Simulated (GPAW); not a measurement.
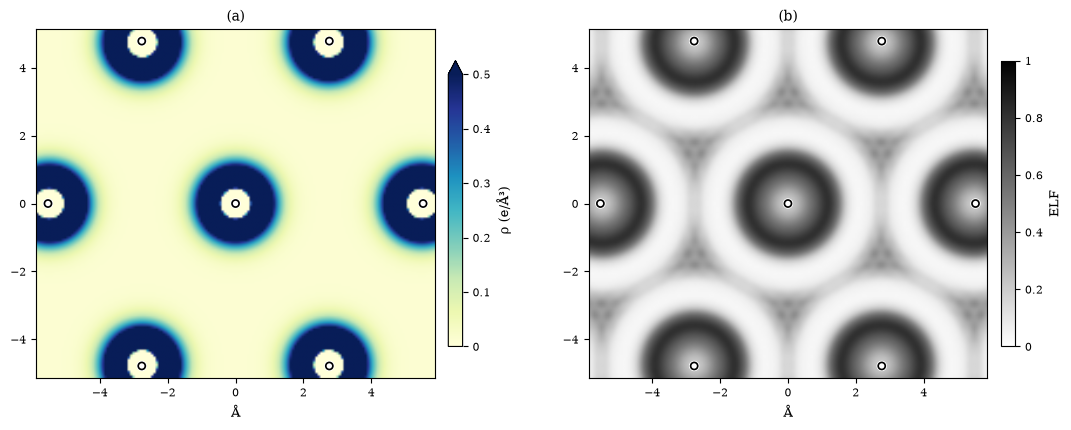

Cs. (a) valence electron density; (b) ELF on the (111) plane of the conventional cell. Circles mark the nuclei in the plane (Cs).

Space group Fm-3m; a structure from a database of computed crystals, not necessarily the ambient phase.

Level of theory: GPAW, GPAW Kohn-Sham DFT of a periodic cell, r2SCAN with D3(BJ), GPAW PAW data sets (gpaw-data 1.2.1).

The density is the valence pseudo-density of a PAW calculation; it isn't the true density close to the nuclei.

```
Cs
1.0
     7.81598    0.00000    0.00000
     0.00000    7.81598    0.00000
     0.00000    0.00000    7.81598
Cs
4
Direct
  0.00000 0.00000 0.00000
  0.50000 0.50000 0.00000
  0.50000 0.00000 0.50000
  0.00000 0.50000 0.50000
```

**Interpret the plot.**

The section cuts through Cs sites. Cs–Cs (5.53 Å): ρ at the midpoint is about 0.01 e/Å³; the ELF is about 0.15 at the midpoint: no shared electron pair shows on this line. Between the atoms the lowest density in this plane is 0.01 e/Å³. The features right at Cs lie inside the PAW spheres, where the map follows smoothed inner orbitals and isn't to be read closely.

The r2SCAN+D3(BJ) cell relaxation behind this needed 95 s of wall time on one thread of Arm Neoverse V1. The host was shared with other jobs, which can slow a run.
